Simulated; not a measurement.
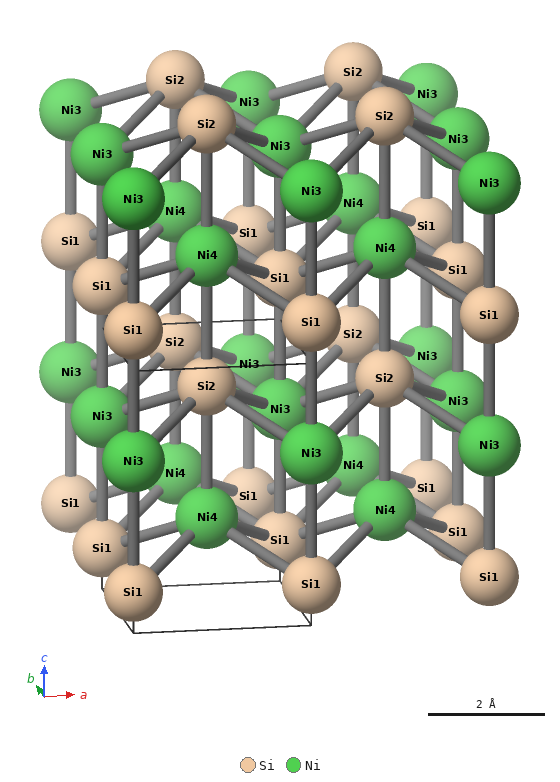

**Figure 1.** The input geometry (ball-and-stick view of the cell of the calculation, repeated 2 × 2 × 2, seen slightly off an axis; atoms are numbered from 1 in the order of the input).

# Geometry relaxation, with input and output: NiSi

System: NiSi (4 atoms in the cell).
Method: DFT, PBE, plane waves, PAW, no spin polarisation.

The structure derives from a Materials Project entry. Figures and captions count atoms from 1; the log counts them from 0 in places.

**Input**
```yaml
crystal:
  lattice:
    - [3.1202885902, 0.0, 0.0]
    - [0.0, 3.1203712534, 0.0]
    - [0.0, 0.0, 4.6733051981]
  atoms:
    - { symbol: Si, position: [0.0, 0.0, 0.156453479] }
    - { symbol: Si, position: [0.5, 0.5, 0.843546521] }
    - { symbol: Ni, position: [0.0, 0.0, 0.6579179458] }
    - { symbol: Ni, position: [0.5, 0.5, 0.3420820542] }
basis:
  ecutwfc: 420
kpoints:
  mp_grid: { grid: [6, 6, 4] }
hamiltonian:
  xc: pbe
scf:
  occupations: { method: fermi_dirac, width: 0.15 }
output:
  forces: true
  stress: true
  eigenvalues: true
relax:
  adjacent_minimum: "off"
  f_tol: 0.01
  max_steps: 30
  cell: { stress_tol: 0.1, fix: [volume] }
```

Machine: 1 thread of Intel Xeon @ 2.70GHz, 189 GiB of memory available, shared host.

Command:
```bash
dft run input.yaml --threads 1 --pin off --max-ram 2560MiB --backend cpu --events-out ev --progress --plain --runs-dir out
```

**The program's output**
```
Warning: 8 symmetry operations that the atoms keep within the bar at which the run's group was sought (crystal.symmetry.tolerance 1.0e-5, or twice it) were not taken beside the 8 unitary ones that the detection took (of a slab, those that keep its plane). If the more symmetric cell is meant, write the vectors of crystal.lattice to more decimals, or, with the positions in fractional coordinates, give it by lengths and angles (which lays the cell in the standard orientation, to which the deck's other Cartesian keys then refer), with the lengths that are meant to be equal typed equal, the angles likewise, and each angle that the symmetry fixes typed at its exact value (of a frozen-density pass: in the run whose state it reads). The detection then takes those 8 too, where the atoms keep them as a group. The lattice (crystal.lattice as typed, or as saved on a frozen-density pass laid at its state's geometry) misses each of them by more than the tolerance, the farthest off changing a squared length by the fraction 5.3e-5. The run does not impose them: its cell is that one, or, where this deck is also told that its lattice was moved onto its group, that cell laid onto the operations that were taken. If the cell is strained on purpose, what lies past the tolerance is rightly left out.
Engine: dft, x86_64-unknown-linux-gnu
Pseudopotentials: kind: paw
Pseudopotential: Si, paw, valence charge 4, recommended cutoff 420 eV (normal), Si.paw
Pseudopotential: Ni, paw, valence charge 18, recommended cutoff 420 eV (normal), Ni.paw
Functional definition: PBE
  parameter kappa = 0.804
  parameter beta = 0.06672455060314922
  exchange = pbe_x(kappa = kappa, mu = beta*pi^2/3)
  correlation = pbe_c(beta = beta)
Crystal: 4 atoms, lattice volume = 45.501 Å³
Basis set: ecut = 420 eV, 919 PW (Γ), exchange–correlation on 48×48×64 points (8 copies of the dense FFT grid, shifted against one another)
Bands: 27, of which v1, the nominal top of the filled ones, is band 22 counted from 1 (21 counted from 0)
Symmetry: 8 space group operations
Space group: Pmmn (ITA 59), of the structure as read, at distance tolerance 3.6e-5 Å
k-points: 48 of 144
Non-local potential: Si, projectors of the file, l = 0: 2, l = 1: 2, l = 2: 2
Non-local potential: Ni, projectors of the file, l = 0: 3, l = 1: 2, l = 2: 3, l = 3: 1
PAW form: soft (Blöchl's): semilocal exchange-correlation on the pseudo side does not see the compensation charge
PAW one-centre angular grid: Si, 110 points (default); XC on 64 Gauss nodes
PAW one-centre angular grid: Ni, 590 points (default); XC on 64 Gauss nodes
Initial density: superposition of atomic densities (neutral atoms: chi_scale 0, normalization atom), corrected by the library's trained network
Initial wavefunctions: pseudopotential atomic-orbital guess
Functional: x = pbe(κ = 0.804, μ = 0.2195149727645171), c = pbe(β = 0.06672455060314922)
SCF iter   1: F=—  HF=-12952.904449 eV  |F-HF|=—  |Δ(HF+E_count)|=         —  Δρ=5.05e-3  dr2=3.38e-3  ethr=1.77e-3  ⟨swp⟩=5.1  Hψ=5303  notcnv=0
preconditioner: auto → Kerker (q_TF=auto, 2.713 Å⁻¹)  [metal: Δε(μ)=0.157 eV  Ē_g=7.589 eV  σ=0.150 eV  W_gap=0.25  n_scr=16 (ndim 8)  ℏωp=29.1 eV  f_vac=0.000  D(μ)=0.94/eV (n_scr^D=2)]
SCF iter   2: F=—  HF=-12952.903547 eV  |F-HF|=—  |Δ(HF+E_count)|=   9.02e-4  Δρ=2.54e-3  dr2=1.19e-3  ethr=7.68e-6  ⟨swp⟩=2.0  Hψ=2328  notcnv=0
SCF iter   3: F=—  HF=-12952.903285 eV  |F-HF|=—  |Δ(HF+E_count)|=   2.62e-4  Δρ=6.95e-4  dr2=1.35e-4  ethr=2.71e-6  ⟨swp⟩=2.6  Hψ=2082  notcnv=0
SCF iter   4: F=—  HF=-12952.903262 eV  |F-HF|=—  |Δ(HF+E_count)|=   2.36e-5  Δρ=1.96e-4  dr2=1.61e-5  ethr=3.08e-7  ⟨swp⟩=2.3  Hψ=2000  notcnv=0
SCF iter   5: F=—  HF=-12952.903245 eV  |F-HF|=—  |Δ(HF+E_count)|=   1.61e-5  Δρ=7.12e-5  dr2=1.61e-6  ethr=3.66e-8  ⟨swp⟩=2.0  Hψ=1859  notcnv=0
SCF iter   6: F=-12952.903245 eV  HF=-12952.903245 eV  |F-HF|=7.05e-8  |Δ(HF+E_count)|=   1.61e-7  Δρ=1.31e-5  dr2=7.90e-8  ethr=2.27e-10  ⟨swp⟩=3.9  Hψ=5191  notcnv=0
SCF 1 converged in 6 iterations: F = -12952.903245 eV  dr2 = 7.90e-8
  greatest PAW one-centre occupation: 1.001 electrons in one spin orbital (limit 2), on the Ni atom at site 3 (counted from 0), in its partial waves of l = 1
relax step   1: F+E_penalty+E_count = -12952.90324522 eV  Δ(F+E_penalty+E_count) = +0.000e0 eV  max|allowed force component| = 9.214e-2 eV/Å  Δτ_max = 0.0000 Å  P = +5.929 GPa  Ω = 45.501 Å³  fix = [volume]  reactions: volume +5.929 GPa  (6 SCF iters, dr2 threshold 1.00e-7 eV, accepted)
Initial density: handed on by an earlier stage of this run
Initial wavefunctions: those handed on with the density
iter 1 solved again at ethr=7.12e-7 eV; its pass at ethr=3.10e-3 eV (dr2=3.13e-4 eV) is discarded
SCF iter   1: F=—  HF=-12952.904620 eV  |F-HF|=—  |Δ(HF+E_count)|=         —  Δρ=8.29e-4  dr2=3.26e-4  ethr=7.12e-7  ⟨swp⟩=2.0  Hψ=6197  notcnv=0
preconditioner: auto → Kerker (q_TF=auto, 2.713 Å⁻¹)  [metal: Δε(μ)=0.148 eV  Ē_g=7.585 eV  σ=0.150 eV  W_gap=0.24  n_scr=16 (ndim 8)  ℏωp=29.1 eV  f_vac=0.000  D(μ)=0.93/eV (n_scr^D=2)]
SCF iter   2: F=—  HF=-12952.904576 eV  |F-HF|=—  |Δ(HF+E_count)|=   4.48e-5  Δρ=3.65e-4  dr2=9.31e-5  ethr=7.12e-7  ⟨swp⟩=1.0  Hψ=1296  notcnv=0
SCF iter   3: F=—  HF=-12952.904558 eV  |F-HF|=—  |Δ(HF+E_count)|=   1.74e-5  Δρ=1.82e-4  dr2=1.80e-5  ethr=2.12e-7  ⟨swp⟩=2.7  Hψ=1930  notcnv=0
SCF iter   4: F=—  HF=-12952.904555 eV  |F-HF|=—  |Δ(HF+E_count)|=   3.05e-6  Δρ=4.03e-5  dr2=7.11e-7  ethr=4.08e-8  ⟨swp⟩=2.5  Hψ=1833  notcnv=0
iter 5 did not close the SCF: its close was put off for the readings that it lacked (scf_convergence_deferred on its scf_iter line)
SCF iter   5: F=-12952.904555 eV  HF=-12952.904555 eV  |F-HF|=5.67e-9  |Δ(HF+E_count)|=   2.07e-7  Δρ=6.89e-6  dr2=1.78e-8  ethr=1.62e-9  ⟨swp⟩=2.1  Hψ=1853  notcnv=0
SCF iter   6: F=-12952.904555 eV  HF=-12952.904555 eV  |F-HF|=3.74e-9  |Δ(HF+E_count)|=   4.76e-9  Δρ=3.21e-6  dr2=5.63e-9  ethr=4.04e-11  ⟨swp⟩=1.9  Hψ=4059  notcnv=0
SCF 2 converged in 6 iterations: F = -12952.904555 eV  dr2 = 5.63e-9
relax step   2: F+E_penalty+E_count = -12952.90455493 eV  Δ(F+E_penalty+E_count) = -1.310e-3 eV  max|allowed force component| = 3.628e-2 eV/Å  Δτ_max = 0.0036 Å  P = +5.711 GPa  Ω = 45.501 Å³  fix = [volume]  reactions: volume +5.711 GPa  (6 SCF iters, dr2 threshold 4.00e-7 eV, accepted)
iter 1 solved again at ethr=3.66e-7 eV; its pass at ethr=3.10e-3 eV (dr2=1.61e-4 eV) is discarded
SCF iter   1: F=—  HF=-12952.904925 eV  |F-HF|=—  |Δ(HF+E_count)|=         —  Δρ=6.10e-4  dr2=1.75e-4  ethr=3.66e-7  ⟨swp⟩=2.0  Hψ=6132  notcnv=0
preconditioner: auto → Kerker (q_TF=auto, 2.713 Å⁻¹)  [metal: Δε(μ)=0.134 eV  Ē_g=7.579 eV  σ=0.150 eV  W_gap=0.22  n_scr=16 (ndim 8)  ℏωp=29.1 eV  f_vac=0.000  D(μ)=0.93/eV (n_scr^D=2)]
SCF iter   2: F=—  HF=-12952.904894 eV  |F-HF|=—  |Δ(HF+E_count)|=   3.07e-5  Δρ=2.76e-4  dr2=5.12e-5  ethr=3.66e-7  ⟨swp⟩=1.0  Hψ=1296  notcnv=0
SCF iter   3: F=—  HF=-12952.904884 eV  |F-HF|=—  |Δ(HF+E_count)|=   1.04e-5  Δρ=1.38e-4  dr2=9.61e-6  ethr=1.16e-7  ⟨swp⟩=2.7  Hψ=1956  notcnv=0
iter 4 did not close the SCF: its close was put off for the readings that it lacked (scf_convergence_deferred on its scf_iter line)
SCF iter   4: F=-12952.904882 eV  HF=-12952.904882 eV  |F-HF|=2.34e-7  |Δ(HF+E_count)|=   1.68e-6  Δρ=2.89e-5  dr2=3.72e-7  ethr=2.18e-8  ⟨swp⟩=2.6  Hψ=1834  notcnv=0
iter 5 did not close the SCF: its close was put off for the readings that it lacked (scf_convergence_deferred on its scf_iter line)
SCF iter   5: F=-12952.904882 eV  HF=-12952.904882 eV  |F-HF|=4.17e-9  |Δ(HF+E_count)|=   1.10e-7  Δρ=5.24e-6  dr2=1.03e-8  ethr=8.45e-10  ⟨swp⟩=2.2  Hψ=1946  notcnv=0
SCF iter   6: F=-12952.904882 eV  HF=-12952.904882 eV  |F-HF|=1.86e-9  |Δ(HF+E_count)|=   2.03e-9  Δρ=2.42e-6  dr2=3.17e-9  ethr=2.34e-11  ⟨swp⟩=1.7  Hψ=3927  notcnv=0
SCF 3 converged in 6 iterations: F = -12952.904882 eV  dr2 = 3.17e-9
relax step   3: F+E_penalty+E_count = -12952.90488193 eV  Δ(F+E_penalty+E_count) = -3.270e-4 eV  max|allowed force component| = 4.855e-3 eV/Å  Δτ_max = 0.0022 Å  P = +5.551 GPa  Ω = 45.501 Å³  fix = [volume]  reactions: volume +5.551 GPa  (6 SCF iters, dr2 threshold 4.00e-7 eV, accepted)
Initial wavefunctions: pseudopotential atomic-orbital guess (no wavefunctions were taken with the density)
iter 1 solved again at ethr=5.24e-7 eV; its pass at ethr=3.10e-3 eV (dr2=2.31e-4 eV) is discarded
SCF iter   1: F=—  HF=-12952.904882 eV  |F-HF|=—  |Δ(HF+E_count)|=         —  Δρ=1.40e-4  dr2=1.99e-7  ethr=5.24e-7  ⟨swp⟩=3.0  Hψ=8271  notcnv=0
eigensolver tolerance schedule: the retry pair's looser diagonalisation over-reported the residual by 1159.12 of it (diagonalisation noise at 0.24 of the residual, at the tolerance the schedule requests for it); recorded, not acted on — ethr = c·dr2/N_el stays at c = 1.0e-1
preconditioner: auto → Kerker (q_TF=auto, 2.713 Å⁻¹)  [metal: Δε(μ)=0.138 eV  Ē_g=7.578 eV  σ=0.150 eV  W_gap=0.22  n_scr=16 (ndim 8)  ℏωp=29.1 eV  f_vac=0.000  D(μ)=0.93/eV (n_scr^D=2)]
SCF iter   2: F=—  HF=-12952.904892 eV  |F-HF|=—  |Δ(HF+E_count)|=   9.78e-6  Δρ=7.09e-5  dr2=4.86e-8  ethr=4.52e-10  ⟨swp⟩=2.1  Hψ=2348  notcnv=0
SCF iter   3: F=—  HF=-12952.904896 eV  |F-HF|=—  |Δ(HF+E_count)|=   4.55e-6  Δρ=6.23e-6  dr2=6.38e-9  ethr=1.10e-10  ⟨swp⟩=1.2  Hψ=1466  notcnv=0
SCF iter   4: F=—  HF=-12952.904896 eV  |F-HF|=—  |Δ(HF+E_count)|=   1.39e-8  Δρ=9.03e-7  dr2=3.61e-10  ethr=1.45e-11  ⟨swp⟩=2.3  Hψ=1879  notcnv=0
iter 5 did not close the SCF: its close was put off for the readings that it lacked (scf_convergence_deferred on its scf_iter line)
SCF iter   5: F=-12952.904896 eV  HF=-12952.904896 eV  |F-HF|=9.09e-11  |Δ(HF+E_count)|=  9.09e-12  Δρ=4.42e-7  dr2=1.16e-10  ethr=1.00e-12  ⟨swp⟩=1.4  Hψ=1319  notcnv=0
SCF iter   6: F=-12952.904896 eV  HF=-12952.904896 eV  |F-HF|=7.28e-12  |Δ(HF+E_count)|=  1.09e-11  Δρ=1.98e-7  dr2=9.13e-12  ethr=1.00e-12  ⟨swp⟩=3.0  Hψ=4837  notcnv=0
SCF 4 converged in 6 iterations: F = -12952.904896 eV  dr2 = 9.13e-12
relax step   4: F+E_penalty+E_count = -12952.90489649 eV  Δ(F+E_penalty+E_count) = -1.456e-5 eV  max|allowed force component| = 4.823e-3 eV/Å  Δτ_max = 0.0000 Å  P = +5.550 GPa  Ω = 45.501 Å³  fix = [volume]  reactions: volume +5.550 GPa  stress off target by 8.94e-2 GPa on what of the cell is left free  SCF on the basis re-selected at this cell (its energy is not comparable with the rows above)  (6 SCF iters)
```

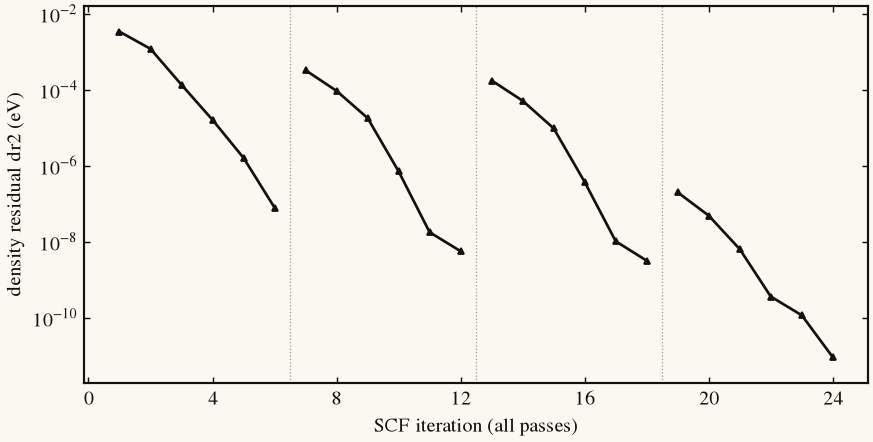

**Figure 2.** Convergence of the self-consistent field: density residual dr2 against the SCF iteration. The dotted lines part the SCF passes of the relaxation: geometry steps, rejected trials and re-solves on a re-selected basis. The passes take 6, 6, 6 and 6 iterations.

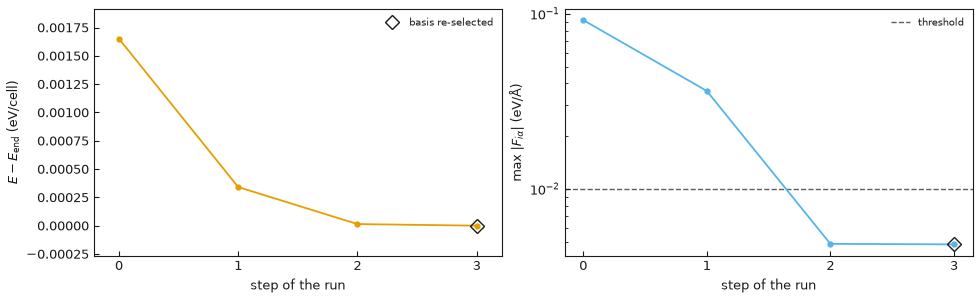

**Figure 3.** Progress of the relaxation, step by step (the first geometry is step 0 here and step 1 in the log). The largest moves relative to the cell, 0.006 Å, are those of Ni3 and Ni4. Largest moves by element: Ni 0.006 Å, Si 0.004 Å. Distances before and after: Si1–Ni3 2.330 → 2.339 Å. The space group stays P4/nmm (No. 129). Over 2 geometry steps the energy falls by 1.6 meV per cell of the calculation. Largest force component: 0.092 eV/Å at the start, 0.0048 eV/Å at the end. The pressure goes from 5.93 to 5.55 GPa. A last SCF at the same geometry on a re-selected plane-wave basis shifts the energy by next to nothing (0.0 meV per cell of the calculation). (Atoms are counted from 1 in the order of the input.)

```
basis re-selected at this cell: Δ(F+E_penalty+E_count) = -1.456e-5 eV, ΔP = -0.000 GPa vs the last step (what re-selecting the basis moved, of the pressure what is left beyond the Pulay correction that the steps carried, after the strain that the cell walked since its last selection, with what the two solves' SCF thresholds leave and, on support functions, any second-order correction that the steps lacked; it is no measure of the basis error at this ecutwfc). This SCF's stress stands 8.94e-2 GPa from its target on what of the cell is left free (relax.cell.stress_tol is 1.00e-1 GPa) and its largest allowed force component is 4.82e-3 eV/Å (relax.f_tol is 1.00e-2 eV/Å): within both
SCF converged after 6 iterations
Free energy (F): -12952.904896 eV
Harris-Foulkes:  -12952.904896 eV  (|F-HF|=7.28e-12)
Internal energy: -12952.832708 eV  (E = F + TS)
E sigma→0 (E₀):  -12952.868802 eV
Entropy (-TS):   -0.072189 eV (-18.047 meV/atom)
Fermi energy:    16.075078 eV
--- Per-component energies (eV) ---
  E_band       = -596.597515
  E_kinetic    = 658.932963
  E_local      = -8882.386014  (includes V_loc(G=0)·N_el)
  E_nonlocal   = 1321.074569
  E_hartree    = 3842.484704
  E_xc         = -285.777312
  E_vxc        = -320.096816  (∫ρ·V_xc dr)
  E_paw        = -4286.657836  (= ΣΔE_a)
  E_vpaw       = -1059.093035  (= ΣTr[D̂ρ^β])
  E_aug_tail   = 0.001049  (compensation charges beyond the density's cutoff)
  E_ewald      = -5320.504830
  E_smearing   = -0.072189  (= −TS)
  E_closure    = 0.000000  (closes the sum)
  Σ components = -12952.904896   (vs F -12952.904896, Δ=0.00e0)
--- Forces (eV/Å), atoms counted from 1 ---
  atom   1  Si     0.00000000     0.00000000     0.00482341
  atom   2  Si    -0.00000000    -0.00000000    -0.00482341
  atom   3  Ni    -0.00000000    -0.00000000     0.00425524
  atom   4  Ni     0.00000000     0.00000000    -0.00425524
  max |Σ_I F_I| component: 0.00e0 eV/Å
--- Stress (GPa, compression-positive) ---
        5.505921       0.000000       0.000000
        0.000000       5.505619       0.000000
        0.000000       0.000000       5.639860
  P = ⅓ Tr σ = 5.5505 GPa (55.505 kbar)
--- Band table (eV; the first three rows and the last of 48) ---
  k-point 0: bands = ["-87.8491", "-87.8395", "-48.3698", "-48.3410", "-48.2158", "-48.2158", "-48.1816", "-48.1816", "2.0875", "7.9407", "9.5150", "11.8981", "12.8257", "12.8258", "13.2482", "13.3526", "13.4909", "13.6717", "13.6718", "14.1434", "14.1975", "15.9776", "15.9780", "19.9905", "20.5374", "22.3366", "22.3369"]
  k-point 1: bands = ["-87.8491", "-87.8395", "-48.3697", "-48.3414", "-48.2158", "-48.2158", "-48.1816", "-48.1816", "2.4040", "6.4727", "10.3249", "12.0062", "12.8014", "12.8015", "13.2705", "13.3562", "13.4446", "13.4447", "13.4888", "14.1186", "15.5060", "16.7439", "16.7443", "19.7322", "20.5036", "20.8416", "20.8420"]
  k-point 2: bands = ["-87.8491", "-87.8395", "-48.3695", "-48.3417", "-48.2157", "-48.2157", "-48.1817", "-48.1817", "2.8696", "5.3582", "10.6851", "12.1411", "12.7688", "12.7689", "13.1947", "13.2872", "13.2872", "13.2942", "13.4399", "14.0925", "18.0172", "18.0174", "18.2264", "19.1671", "19.1675", "19.4854", "19.8318"]
  k-point 47: bands = ["-87.8435", "-87.8435", "-48.3543", "-48.3543", "-48.2287", "-48.2287", "-48.1843", "-48.1843", "8.7570", "8.7570", "9.3224", "9.3224", "11.1577", "11.1577", "12.4710", "12.4710", "13.3319", "13.3319", "14.3155", "14.3155", "14.3935", "14.3935", "15.7907", "15.7907", "17.1987", "17.1987", "24.2863"]
--- Relaxed structure (3 steps of the walk, 3 accepted, 1 SCFs on fresh bases) ---
  F+E_penalty+E_count = -12952.90489649 eV   max|allowed force component| = 4.823e-3 eV/Å   (the final SCF, on the basis selected at the relaxed cell)
  cell:  # Å, volume = 45.5014 Å³
    - [3.1149426822073027, 0.0, 0.0]
    - [0.0, 3.11499393573798, 0.0]
    - [0.0, 0.0, 4.689406817073652]
  atoms:
    - { symbol: Si, position: [-7.715351836509897e-36, 0.0, 0.15553487256014947] }
    - { symbol: Si, position: [0.49999999999999994, 0.5, 0.8444651274398504] }
    - { symbol: Ni, position: [7.715351836509897e-36, 0.0, 0.6566737946095577] }
    - { symbol: Ni, position: [0.49999999999999994, 0.5, 0.34332620539044223] }
```

**Trajectory as extended XYZ (Å, eV, eV/Å), 4 frames, from step=1 to step=4**
```
4
Lattice="3.1203 0.0000 0.0000 0.0000 3.1204 0.0000 0.0000 0.0000 4.6733" Properties=species:S:1:pos:R:3:forces:R:3 step=1 energy=-12952.90324 pressure_GPa=5.93
Si    0.0000    0.0000    0.7312    0.0000   0.0000  -0.0549
Si    1.5601    1.5602    3.9421    0.0000   0.0000   0.0549
Ni    0.0000    0.0000    3.0747    0.0000   0.0000  -0.0921
Ni    1.5601    1.5602    1.5987    0.0000   0.0000   0.0921
4
Lattice="3.1176 0.0000 0.0000 0.0000 3.1176 0.0000 0.0000 0.0000 4.6815" Properties=species:S:1:pos:R:3:forces:R:3 step=2 energy=-12952.90455 pressure_GPa=5.71
Si    0.0000    0.0000    0.7295    0.0000   0.0000  -0.0131
Si    1.5588    1.5588    3.9520    0.0000   0.0000   0.0131
Ni    0.0000    0.0000    3.0764    0.0000   0.0000  -0.0363
Ni    1.5588    1.5588    1.6050    0.0000   0.0000   0.0363
4
Lattice="3.1149 0.0000 0.0000 0.0000 3.1150 0.0000 0.0000 0.0000 4.6894" Properties=species:S:1:pos:R:3:forces:R:3 step=3 energy=-12952.90488 pressure_GPa=5.55
Si    0.0000    0.0000    0.7294    0.0000   0.0000   0.0049
Si    1.5575    1.5575    3.9600    0.0000   0.0000  -0.0049
Ni    0.0000    0.0000    3.0794    0.0000   0.0000   0.0042
Ni    1.5575    1.5575    1.6100    0.0000   0.0000  -0.0042
4
Lattice="3.1149 0.0000 0.0000 0.0000 3.1150 0.0000 0.0000 0.0000 4.6894" Properties=species:S:1:pos:R:3:forces:R:3 step=4 energy=-12952.90490 pressure_GPa=5.55
Si    0.0000    0.0000    0.7294    0.0000   0.0000   0.0048
Si    1.5575    1.5575    3.9600    0.0000   0.0000  -0.0048
Ni    0.0000    0.0000    3.0794    0.0000   0.0000   0.0043
Ni    1.5575    1.5575    1.6100    0.0000   0.0000  -0.0043
```

**Results in brief**

| quantity | value |
| --- | --- |
| outcome | converged |
| space group (tolerance 0.01 Å) | P4/nmm (129) |
| electrons treated | 44 |
| free energy | −12952.9049 eV |
| Fermi energy | 16.075 eV |
| gap on the k-point mesh | none (metallic) |
| pressure | 5.55 GPa |
| final volume | 45.50 Å³ |
| largest force (length of the vector) at the end | 0.005 eV/Å |
| final cell | a = 3.115 Å, b = 3.115 Å, c = 4.689 Å, α = 90.00°, β = 90.00°, γ = 90.00° |
| wall time | 27 s |
| peak memory | 0.39 GiB |

Settings chosen away from the usual ones: volume x 0.97, shape and atoms relaxed. These settings are looser than, or depart from, a standard set-up, so the numbers are not reference values for this system. Results for this metal are sensitive to the k-point mesh. The program warns: near-symmetries of the structure were not used. The run has no spin polarisation, so a magnetic state may lie lower.
